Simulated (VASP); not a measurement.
# Electron bands of Ge

Germanium (Ge) in the cubic space group Fd3̄m, a = 5.663 Å. The bands below were taken from a TB-mBJ calculation by VASP (6 × 6 × 6 k-points). Zero is the top of the valence band.

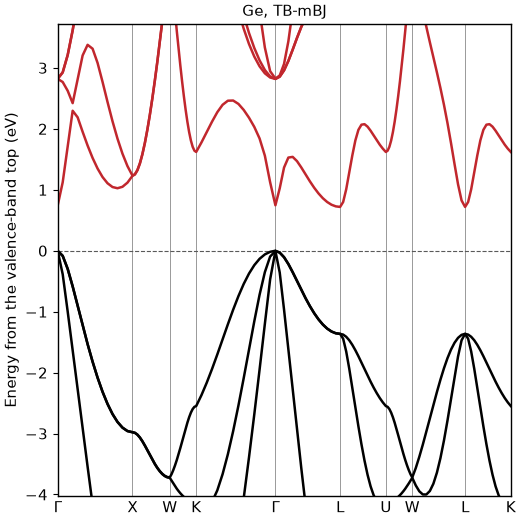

On the lines shown, the highest filled state is at Γ, the lowest empty one at L. The gap between them is 0.72 eV and indirect; the smallest vertical gap is 0.75 eV, at Γ. The run leaves out spin–orbit coupling, which splits some of these bands by up to a few tenths of an eV.

Cost of the run (VASP, SCF and bands, TB-mBJ, Ge, 2 atoms, k-mesh 6×6×6, cutoff 410 eV): 51 s of wall time on 2 MPI ranks of Intel Xeon 6975P-C (Granite Rapids), shared host.
